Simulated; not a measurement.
**TiO2 (Pbcn): the host for defect calculations**

Before any defect goes in: TiO2 (Pbcn) at rest, and how it screens a charge.

Calculated with an electronic-structure code; plane-wave PAW DFT, r2SCAN; relaxation of the host's cell and atoms; PAW set soft_1, in the first sound run; inputs show where later runs differ.

### Step 1. The structure

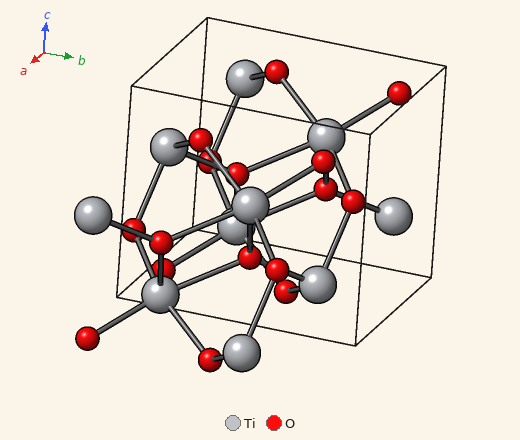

The starting structure, seen from a free direction (titanium light grey, oxygen red). 2×1×1 cells are drawn. Some periodic images of atoms are drawn too.

### Step 2. Host cell relaxation

Cell and atoms are relaxed together, until forces and stress fall under their thresholds.

File cell/input.yaml:

```yaml
crystal:
  lattice:
    - [4.5453496, 0.0, 0.0]
    - [0.0, 5.5196194, 0.0]
    - [0.0, 0.0, 4.9091969]
  atoms:
    - { symbol: Ti, position: [0.5, 0.67299093, 0.75] }
    - { symbol: Ti, position: [0.0, 0.82700907, 0.25] }
    - { symbol: Ti, position: [0.5, 0.32700907, 0.25] }
    - { symbol: Ti, position: [0.0, 0.17299093, 0.75] }
    - { symbol: O, position: [0.72854938, 0.61827536, 0.08135092] }
    - { symbol: O, position: [0.22854938, 0.88172464, 0.91864908] }
    - { symbol: O, position: [0.77145062, 0.88172464, 0.58135092] }
    - { symbol: O, position: [0.27145062, 0.61827536, 0.41864908] }
    - { symbol: O, position: [0.72854938, 0.38172464, 0.58135092] }
    - { symbol: O, position: [0.22854938, 0.11827536, 0.41864908] }
    - { symbol: O, position: [0.77145062, 0.11827536, 0.08135092] }
    - { symbol: O, position: [0.27145062, 0.38172464, 0.91864908] }
basis:
  ecutwfc: 500
  xc_grid: 2
hamiltonian:
  xc: r2scan
  pseudopotentials: { kind: paw, paw: { folder: soft_1 } }
kpoints:
  mp_grid: { grid: [6, 5, 6] }
scf:
  occupations: { method: fixed }
  max_iter: 100
relax:
  f_tol: 0.005
  max_steps: 60
  cell: {}
output:
  forces: true
  stress: true
checkpoint:
  write: "../cell.run"
  compress: false
  write_wavefunctions: false
  write_every: 100000
```

Run with:

```sh
$ dft run input.yaml --threads 32 --pin off --max-ram 56524MiB --backend cuda --events-out ev --progress --plain --runs-dir out --max-vram 78GiB
```

Numbers of over 12 decimals in the logs are rounded to 6 here.

The program printed:

```text
[... repeated set-up lines and file paths are left out, and long positions are rounded to six places ...]
Engine: dft, aarch64-unknown-linux-gnu
Pseudopotentials: kind: paw
Pseudopotential: Ti, paw, valence charge 12, recommended cutoff 500 eV (meta_gga), soft_1/Ti.paw
Pseudopotential: O, paw, valence charge 6, recommended cutoff 500 eV (meta_gga), soft_1/O.paw
Functional definition: r2SCAN
  parameter k0 = 0.174
  parameter k1 = 0.065
  parameter a1 = 4.9479
  exchange = r2scan_x(k0 = k0, k1 = k1, a1 = a1)
  correlation = r2scan_c
[...]
Crystal: 12 atoms, lattice volume = 123.165 Å³
Basis set: ecut = 500 eV, 3117 PW (Γ), exchange–correlation on 72×90×72 points (8 copies of the dense FFT grid, shifted against one another)
Bands: 60, of which v1, the nominal top of the filled ones, is band 48 counted from 1 (47 counted from 0)
Symmetry: 8 space group operations
Space group: Pbcn (ITA 60), of the structure as read, at distance tolerance 5.0e-5 Å
k-points: 48 of 180
Non-local potential: Ti, projectors of the file, l = 0: 3, l = 1: 2, l = 2: 3, l = 3: 1
Non-local potential: O, projectors of the file, l = 0: 2, l = 1: 2, l = 2: 1
PAW form: soft (Blöchl's): semilocal exchange-correlation on the pseudo side does not see the compensation charge
PAW frozen core: Ti, regenerated for the run's functional (the file was generated under x = pbe(κ = 0.804, μ = 0.219515), c = pbe(β = 0.066725))
PAW frozen core: O, regenerated for the run's functional (the file was generated under x = pbe(κ = 0.804, μ = 0.219515), c = pbe(β = 0.066725))
PAW one-centre angular grid: Ti, 590 points (default); XC on 160 Gauss nodes
PAW one-centre angular grid: O, 302 points (default); XC on 160 Gauss nodes
Initial density: superposition of atomic densities (chi_scale 0.1, normalization cell, long waves kept (reshape's long-wave potential 0.00 eV rms))
Initial wavefunctions: pseudopotential atomic-orbital guess
[...]
Functional: x = r2scan, c = r2scan; τ floored in thin density (d = 2e-4 eV/Å³)
SCF iter   1: F=—  HF=-14584.866437 eV  |F-HF|=—  |Δ(HF+E_count)|=         —  Δρ=8.06e-2  dr2=7.92e0  dr2_τ=1.38e0  ethr=3.10e-3  ⟨swp⟩=4.0  Hψ=8707  notcnv=0  defer=170
preconditioner: auto → Resta (q_TF=auto, 2.617 Å⁻¹)  ε∞=7.1  [insulator: Δε(μ)=3.583 eV  Ē_g=10.794 eV  n_scr=34 (ndim 8)  ℏωp=26.8 eV  f_vac=0.000  ε∞_Penn≈7.1]
SCF iter   2: F=—  HF=-14584.992090 eV  |F-HF|=—  |Δ(HF+E_count)|=   1.26e-1  Δρ=4.24e-2  dr2=1.30e0  dr2_τ=3.40e-1  ethr=3.10e-3  ⟨swp⟩=2.0  Hψ=5232  notcnv=0  defer=146
SCF iter   3: F=—  HF=-14585.148815 eV  |F-HF|=—  |Δ(HF+E_count)|=   1.57e-1  Δρ=2.33e-2  dr2=5.64e-1  dr2_τ=3.00e-2  ethr=1.36e-3  ⟨swp⟩=2.0  Hψ=4290  notcnv=0  defer=75
automatic band count: iteration 3 solves 58 bands in place of 60: the levels show a gap, and the empty bands left out lie too high to hold charge; the band table lists the bands solved (type scf.n_extra_bands for more)
[...]
automatic band count: iteration 6 solves 56 bands in place of 58: the levels show a gap, and the empty bands left out lie too high to hold charge; the band table lists the bands solved (type scf.n_extra_bands for more)
[...]
SCF 1 converged in 8 iterations: F = -14585.225145 eV  dr2 = 5.94e-8
  greatest PAW one-centre occupation: 1.000 electrons in one spin orbital (limit 2), on the Ti atom at site 3 (counted from 0), in its partial waves of l = 0
relax step   1: F+E_penalty+E_count = -14585.22514476 eV  Δ(F+E_penalty+E_count) = +0.000e0 eV  max|allowed force component| = 9.818e-2 eV/Å  Δτ_max = 0.0000 Å  P = -1.128 GPa  Ω = 123.165 Å³  (8 SCF iters, dr2 threshold 1.00e-7 eV, accepted)
[... the SCF cycles and remarks between the steps are left out from here to the last step ...]
relax step   2: F+E_penalty+E_count = -14585.22803301 eV  Δ(F+E_penalty+E_count) = -2.888e-3 eV  max|allowed force component| = 8.369e-2 eV/Å  Δτ_max = 0.0025 Å  P = -0.293 GPa  Ω = 122.748 Å³  energy of the carried Pulay correction = +3.844e-4 eV  (5 SCF iters, dr2 threshold 1.20e-6 eV, accepted)
relax step   3: F+E_penalty+E_count = -14585.22929095 eV  Δ(F+E_penalty+E_count) = -1.258e-3 eV  max|allowed force component| = 6.052e-2 eV/Å  Δτ_max = 0.0036 Å  P = +0.167 GPa  Ω = 122.544 Å³  energy of the carried Pulay correction = +5.725e-4 eV  (5 SCF iters, dr2 threshold 4.38e-7 eV, accepted)
relax step   4: F+E_penalty+E_count = -14585.22985124 eV  Δ(F+E_penalty+E_count) = -5.603e-4 eV  max|allowed force component| = 3.331e-2 eV/Å  Δτ_max = 0.0138 Å  P = -0.126 GPa  Ω = 122.709 Å³  energy of the carried Pulay correction = +4.203e-4 eV  (6 SCF iters, dr2 threshold 2.29e-7 eV, accepted)
relax step   5: F+E_penalty+E_count = -14585.23048190 eV  Δ(F+E_penalty+E_count) = -6.307e-4 eV  max|allowed force component| = 9.983e-3 eV/Å  Δτ_max = 0.0061 Å  P = +0.053 GPa  Ω = 122.690 Å³  energy of the carried Pulay correction = +4.377e-4 eV  (6 SCF iters, dr2 threshold 1.36e-7 eV, accepted)
relax step   6: F+E_penalty+E_count = -14585.23055153 eV  Δ(F+E_penalty+E_count) = -6.963e-5 eV  max|allowed force component| = 9.833e-4 eV/Å  Δτ_max = 0.0013 Å  P = +0.003 GPa  Ω = 122.691 Å³  energy of the carried Pulay correction = +4.369e-4 eV  (6 SCF iters, dr2 threshold 1.85e-8 eV, accepted)
[...]
relax step   7: F+E_penalty+E_count = -14585.23013204 eV  Δ(F+E_penalty+E_count) = +4.195e-4 eV  max|allowed force component| = 1.002e-3 eV/Å  Δτ_max = 0.0000 Å  P = +0.007 GPa  Ω = 122.691 Å³  stress off target by 9.28e-3 GPa  SCF on the basis re-selected at this cell (its energy is not comparable with the rows above)  (5 SCF iters)
[...]
Σ components = -14585.230132   (vs F -14585.230132, Δ=0.00e0)
--- Forces (eV/Å), atoms counted from 1 ---
  atom   1  Ti     0.00000000     0.00032757     0.00000000
  atom   2  Ti    -0.00000000    -0.00032757     0.00000000
  atom   3  Ti    -0.00000000    -0.00032757     0.00000000
  atom   4  Ti     0.00000000     0.00032757    -0.00000000
  atom   5  O     -0.00058391    -0.00100234     0.00022990
  atom   6  O     -0.00058391     0.00100234    -0.00022990
  atom   7  O      0.00058391     0.00100234     0.00022990
  atom   8  O      0.00058391    -0.00100234    -0.00022990
  atom   9  O     -0.00058391     0.00100234     0.00022990
  atom  10  O     -0.00058391    -0.00100234    -0.00022990
  atom  11  O      0.00058391    -0.00100234     0.00022990
  atom  12  O      0.00058391     0.00100234    -0.00022990
  max |Σ_I F_I| component: 1.30e-18 eV/Å
--- Stress (GPa, compression-positive) ---
        0.009277       0.000000       0.000000
        0.000000       0.008966       0.000000
        0.000000       0.000000       0.001351
  P = ⅓ Tr σ = 0.0065 GPa (0.065 kbar)
--- Band table (eV; the first three rows and the last of 48) ---
  k-point 0: bands = ["-50.0028", "-49.9798", "-49.9738", "-49.9673", [... 52 left out ...] "12.8428", "13.0723", "13.4736", "13.7350"]
  k-point 1: bands = ["-50.0005", "-49.9794", "-49.9741", "-49.9697", [... 52 left out ...] "12.9549", "13.1407", "13.4111", "13.7587"]
  [... further k-points left out ...]
--- Relaxed structure (6 steps of the walk, 6 accepted, 1 SCFs on fresh bases) ---
  F+E_penalty+E_count = -14585.23013204 eV   max|allowed force component| = 1.002e-3 eV/Å   (the final SCF, on the basis selected at the relaxed cell)
  cell:  # Å, volume = 122.6910 Å³
    - [4.546092, 0, 7.072248445531685e-19]
    - [0, 5.513842, 0]
    - [7.638369586540486e-19, 0, 4.894636]
  atoms:
    - { symbol: Ti, position: [0.5, 0.675817, 0.75] }
    - { symbol: Ti, position: [0, 0.824183, 0.25] }
    - { symbol: Ti, position: [0.5, 0.324183, 0.25] }
    - { symbol: Ti, position: [0, 0.175817, 0.75] }
    - { symbol: O, position: [0.728871, 0.618162, 0.080834] }
    - { symbol: O, position: [0.228871, 0.881838, 0.919166] }
    - { symbol: O, position: [0.771129, 0.881838, 0.580834] }
    - { symbol: O, position: [0.271129, 0.618162, 0.419166] }
    - { symbol: O, position: [0.728871, 0.381838, 0.580834] }
    - { symbol: O, position: [0.228871, 0.118162, 0.419166] }
    - { symbol: O, position: [0.771129, 0.118162, 0.080834] }
    - { symbol: O, position: [0.271129, 0.381838, 0.919166] }
```

Elapsed: 5.1 s, on 1 × NVIDIA GB200 with 32 threads of Arm Neoverse V2, shared host; peak memory 1 GiB; 22 s of CPU time.

The steps of the relaxation:

```
step  energy less that of the first step (eV)  largest force component (eV/Å)  pressure (GPa)  volume (Å³)
   1                                   0.0000                          0.0982           -1.13       123.16
   2                                  -0.0029                          0.0837           -0.29       122.75
   3                                  -0.0041                          0.0605            0.17       122.54
   4                                  -0.0047                          0.0333           -0.13       122.71
   5                                  -0.0053                          0.0100            0.05       122.69
   6                                  -0.0054                          0.0010            0.00       122.69
   7                                  -0.0050                          0.0010            0.01       122.69
```

The log counts 1 steps on a newly chosen plane-wave basis, not all of them marked here; energy and pressure can jump at such steps.

The run keeps the 8 symmetry operations that it works with, so distortions that break them were not tested.

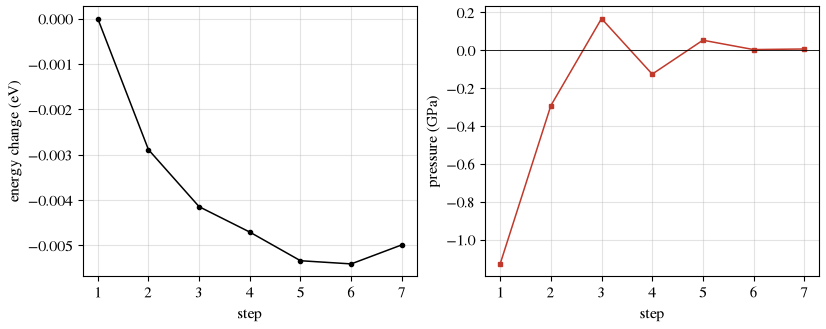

Energy and pressure along the relaxation.

```
conventional cell, symmetrised  before  after  change
                         a (Å)   4.545  4.546  +0.0 %
                         b (Å)   5.520  5.514  -0.1 %
                         c (Å)   4.909  4.895  -0.3 %
              volume (Å³/atom)   10.26  10.22  -0.4 %
```

The atoms that moved most (Å, as changes of fractional coordinates times the final cell):

```
atom     dx      dy     dz  length
 Ti1  0.000   0.016  0.000   0.016
 Ti3  0.000  -0.016  0.000   0.016
 Ti4  0.000   0.016  0.000   0.016
 Ti2  0.000  -0.016  0.000   0.016
```

This step gave:

| Item | Value |
| --- | --- |
| pressure | 0.006531 GPa |

The relaxation ends with a largest force component of 0.0010 eV/Å and a pressure of 0.01 GPa.

### Step 3. Dielectric tensors of the host

The response to a uniform electric field gives the electronic dielectric tensor.

This step: plane-wave PAW DFPT, PBEsol; dielectric tensors, Born charges and zone-centre modes of the host; PAW set soft_1.

File eps/input.yaml:

```yaml
crystal:
  lattice:
    - [4.54609151, 0.0, 0.0]
    - [0.0, 5.5138422674, 0.0]
    - [0.0, 0.0, 4.894635538]
  atoms:
    - { symbol: Ti, position: [0.5, 0.67581718, 0.75] }
    - { symbol: Ti, position: [0.0, 0.82418282, 0.25] }
    - { symbol: Ti, position: [0.5, 0.32418282, 0.25] }
    - { symbol: Ti, position: [0.0, 0.17581718, 0.75] }
    - { symbol: O, position: [0.7288711856, 0.618162231, 0.0808341832] }
    - { symbol: O, position: [0.2288711856, 0.881837769, 0.9191658168] }
    - { symbol: O, position: [0.7711288144, 0.881837769, 0.5808341832] }
    - { symbol: O, position: [0.2711288144, 0.618162231, 0.4191658168] }
    - { symbol: O, position: [0.7288711856, 0.381837769, 0.5808341832] }
    - { symbol: O, position: [0.2288711856, 0.118162231, 0.4191658168] }
    - { symbol: O, position: [0.7711288144, 0.118162231, 0.0808341832] }
    - { symbol: O, position: [0.2711288144, 0.381837769, 0.9191658168] }
basis:
  ecutwfc: 420
hamiltonian:
  xc: pbesol
  pseudopotentials: { kind: paw, paw: { folder: soft_1 }, xc_functional: pbe }
kpoints:
  mp_grid: { grid: [5, 5, 5] }
scf:
  occupations: { method: fixed }
  max_iter: 100
phonons:
  method: dfpt
  dielectric: true
  rigid_motions: translations
```

The program printed:

```text
[...]
Crystal: 12 atoms, lattice volume = 122.691 Å³
Basis set: ecut = 420 eV, 2413 PW (Γ), exchange–correlation on 64×80×72 points (8 copies of the dense FFT grid, shifted against one another)
Bands: 60, of which v1, the nominal top of the filled ones, is band 48 counted from 1 (47 counted from 0)
Symmetry: 8 space group operations
k-points: 63 of 125 (irreducible under 1 space group operation, time reversal used)
[...]
SCF iter   1: F=—  HF=-14399.483715 eV  |F-HF|=—  |Δ(HF+E_count)|=         —  Δρ=5.45e-2  dr2=3.15e0  ethr=3.10e-3  ⟨swp⟩=3.5  Hψ=11196  notcnv=0  defer=195
[...]
SCF iter   2: F=—  HF=-14399.383926 eV  |F-HF|=—  |Δ(HF+E_count)|=   9.98e-2  Δρ=3.31e-2  dr2=9.64e-1  ethr=3.10e-3  ⟨swp⟩=3.0  Hψ=6735  notcnv=0  defer=336
[...]
SCF iter  11: F=-14399.335407 eV  HF=-14399.335407 eV  |F-HF|=1.82e-12  |Δ(HF+E_count)|=  9.09e-12  Δρ=1.09e-7  dr2=1.18e-11  ethr=1.00e-12  ⟨swp⟩=11.2  Hψ=19145  notcnv=0
SCF 1 converged in 11 iterations: F = -14399.335407 eV  dr2 = 1.18e-11
[...]
the response reads at least the filled bands of the reference SCF and the lowest empty band at each k-point, and that SCF's band table does not vouch for those bands. The notice of the band table in this run's record says why
[...]
NSCF: frozen V_eff on 1 k-points
[...]
NSCF: frozen V_eff on 27 k-points, pencils in batches of 32, up to order 240
[...]
DFPT response loops at q = (0, 0, 0) (fractional): preconditioner auto → Resta (q_TF=auto, 2.619 Å⁻¹)  ε∞=4.7 (no band partly filled); β = 1.00, the filter's whole step (`scf.mixing.beta` (0.50) is not read by the response loops at its default; [...]
[...]
DFPT response loops at Γ: preconditioner auto → Resta (q_TF=auto, 2.619 Å⁻¹)  ε∞=4.7 (no band partly filled); β = 1.00, the filter's whole step (`scf.mixing.beta` (0.50) is not read by the response loops at its default; [...]
[...]
SCF 1 converged in 5 iterations: F = -14399.138986 eV  dr2 = 2.84e-8
[...]
SCF converged after 11 iterations
[...]
295.26      1           108.6048
        302.93      1             0.0000
        305.85      1             0.0000
        318.95      1             0.0000
        332.63      1             0.0000
        339.60      1           119.6801
        344.05      1             0.0000
        374.84      1             0.0000
        402.97      1             0.0000
        407.90      1            63.5195
        414.16      1            39.9845
        415.03      1             0.0000
        424.08      1             0.0000
        436.96      1             0.0000
        465.65      1             7.2804
        502.42      1             0.0000
        508.41      1             0.0000
        520.93      1             0.0000
        539.27      1            20.5067
        551.37      1             0.0000
        606.04      1             0.0000
        611.98      1             0.0000
        689.31      1             9.1401
        799.11      1             0.0000
  optical modes at Γ + LO–TO along q̂ = [1.0000, 0.0000, 0.0000]:
      ω (cm⁻¹)  modes    IR ((D/Å)²/amu)
        140.27      1             0.0000
        162.72      1             0.0000
        166.44      1             0.0000
        185.19      1           140.7417
        222.98      1             0.0000
        245.33      1             5.1206
        277.70      1             1.0465
        285.88      1             0.1806
        285.89      1             0.0000
        295.26      1           108.6048
        302.93      1             0.0000
        305.85      1             0.0000
        318.95      1             0.0000
        332.63      1             0.0000
        344.05      1             0.0000
        374.84      1             0.0000
[...]
optical modes at Γ + LO–TO along q̂ = [0.0000, 1.0000, 0.0000]:
      ω (cm⁻¹)  modes    IR ((D/Å)²/amu)
[...]
optical modes at Γ + LO–TO along q̂ = [0.0000, 0.0000, 1.0000]:
      ω (cm⁻¹)  modes    IR ((D/Å)²/amu)
[...]
436.96      1             0.0000
        465.65      1             7.2804
        502.42      1             0.0000
        508.41      1             0.0000
        515.82      1             4.5488
        520.93      1             0.0000
        551.37      1             0.0000
        606.04      1             0.0000
        611.98      1             0.0000
        689.31      1             9.1401
        795.38      1           221.2860
        799.11      1             0.0000
```

Elapsed: 13 s, on 1 × NVIDIA GB200 with 32 threads; peak memory 3.2 GiB.

Electronic dielectric tensor:

```
8.12 0.00 0.00
0.00 6.56 0.00
0.00 0.00 7.66
```

Static dielectric tensor:

```
96.87  0.00  0.00
 0.00 32.60  0.00
 0.00  0.00 88.34
```

The principal values of the electronic dielectric tensor are 6.56, 7.66 and 8.12. The principal values of the static dielectric tensor are 32.60, 88.34 and 96.87.

### Step 4. Primitive cell on a dense mesh

A dense mesh gives the host's converged energy, against which the supercell's sampling is tested.

This step: plane-wave PAW DFT, r2SCAN; single point of the host's primitive cell on a dense mesh; PAW set soft_1.

dense/input.yaml, as its differences from eps/input.yaml of step 3:

```diff
@@ -19,14 +19,11 @@
 basis:
-  ecutwfc: 420
+  ecutwfc: 500
+  xc_grid: 2
 hamiltonian:
-  xc: pbesol
-  pseudopotentials: { kind: paw, paw: { folder: soft_1 }, xc_functional: pbe }
+  xc: r2scan
+  pseudopotentials: { kind: paw, paw: { folder: soft_1 } }
 kpoints:
-  mp_grid: { grid: [5, 5, 5] }
+  mp_grid: { grid: [6, 5, 6] }
 scf:
-  occupations: { method: fixed }
-  max_iter: 100
-phonons:
-  method: dfpt
-  dielectric: true
-  rigid_motions: translations
+  occupations: { method: fermi_dirac, width: 0.01 }
+  max_iter: 80
```

The program printed:

```text
[...]
device memory: the entry about to start is reckoned to put 6.1 GiB on a device that reports 171.2 GiB free (of which the cap on the GPU budget leaves the run 78.0 GiB)
GPU FFT provider: cuFFT
GPU libraries: cuBLAS 13.8.1, cuFFT 12.4.0, cuSOLVER 12.3.2
GPU matrix products: emulated (plane waves: as basis.precision tells), large ones in fixed point in workspaces of 1.00 GiB
Crystal: 12 atoms, lattice volume = 122.691 Å³
Basis set: ecut = 500 eV, 3109 PW (Γ), exchange–correlation on 72×90×72 points (8 copies of the dense FFT grid, shifted against one another)
Bands: 60, of which v1, the nominal top of the filled ones, is band 48 counted from 1 (47 counted from 0)
Symmetry: 8 space group operations
[...]
k-points: 48 of 180
[...]
GPU buffer pool allocated for 58320 grid points (all kernels)
GPU transforms: local potential and band sums: pruned to the plane-wave sphere, on 36×45×36
[...]
SCF iter   1: F=—  HF=-14584.875215 eV  |F-HF|=—  |Δ(HF+E_count)|=         —  Δρ=8.09e-2  dr2=7.89e0  dr2_τ=1.38e0  ethr=3.10e-3  ⟨swp⟩=5.9  Hψ=9200  notcnv=0  defer=3
[...]
SCF iter   8: F=-14585.230132 eV  HF=-14585.230132 eV  |F-HF|=2.04e-8  |Δ(HF+E_count)|=   3.87e-8  Δρ=7.33e-6  dr2=5.50e-8  dr2_τ=3.10e-9  ethr=1.28e-10  ⟨swp⟩=1.9  Hψ=7565  notcnv=0
SCF 1 converged in 8 iterations: F = -14585.230132 eV  dr2 = 5.50e-8
[...]
SCF converged after 8 iterations
Free energy (F): -14585.230132 eV
[...]
Internal energy: -14585.230132 eV  (E = F + TS)
E sigma→0 (E₀):  -14585.230132 eV
Fermi energy:    10.118858 eV
[...]
```

Wall time 1.3 s (1 × NVIDIA GB200 with 32 threads); peak memory 1.1 GiB.

[end of part 1 of 2]

[Logs are printed without paths, hosts, clocks, repeated set-up lines and the standing remarks that a program may print on its own settings, such as how far it seeks lower states.]

[Hosts, paths, dates, database ids (printed as entryN), source tags and the programs' standing remarks are cut or masked in the printed files.]

[Runs of the host that timed out are not shown.]

[For some hosts the program warned that the k-mesh of the response run may be too coarse for force constants and the static dielectric constant; such warnings are not always shown.]
